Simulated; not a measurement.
# The band structure of HgS by LDA, PBE and RPBE

HgS in the trigonal space group P3₂21; a = 4.145 Å and c = 9.496 Å. The same cell and path were run with LDA, PBE and RPBE. Each set has its zero at its own valence-band top.

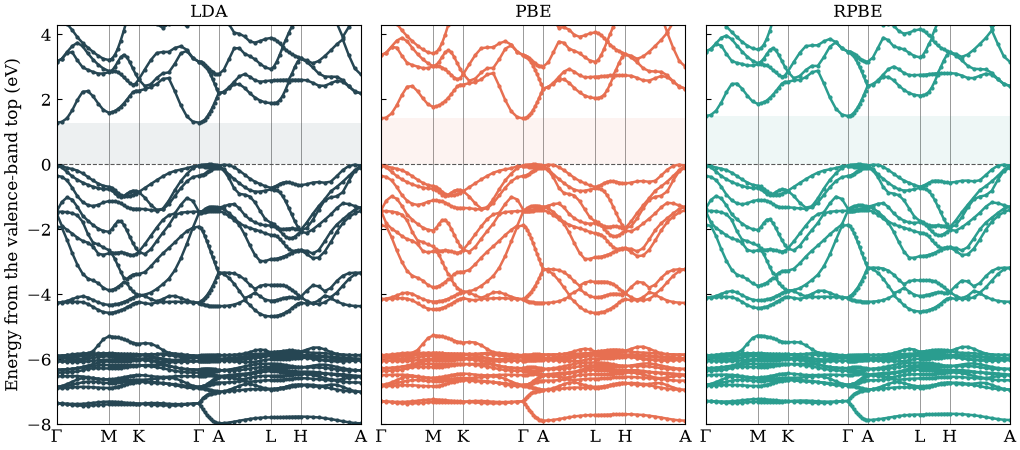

```
functional  gap on the path (eV)  smallest vertical gap (eV)                                     valence top  conduction bottom
       LDA                  1.29                        1.32  between Γ and A (about 50 % of the way from Γ)                  Γ
       PBE                  1.41                        1.45  between Γ and A (about 50 % of the way from Γ)                  Γ
      RPBE                  1.49                        1.52  between Γ and A (about 50 % of the way from Γ)                  Γ
```

RPBE gives the widest gap on this path, 1.49 eV, and LDA the narrowest, 1.29 eV: 0.20 eV apart. Both band edges stay at the same points. The run leaves out spin–orbit coupling, which for Hg splits and shifts bands noticeably.

Unless a measurement is named, the values are calculated.

What the underlying runs cost (SCF, bands and DOS, HgS, 6 atoms, k-mesh 6×6×4, cutoff 420 eV, dense mesh 12×12×6), all on 2 threads of Arm Neoverse V2, shared host:

| level | wall time |
| --- | --- |
| PBE | 62 s |
| RPBE | 62 s |
| LDA | 61 s |
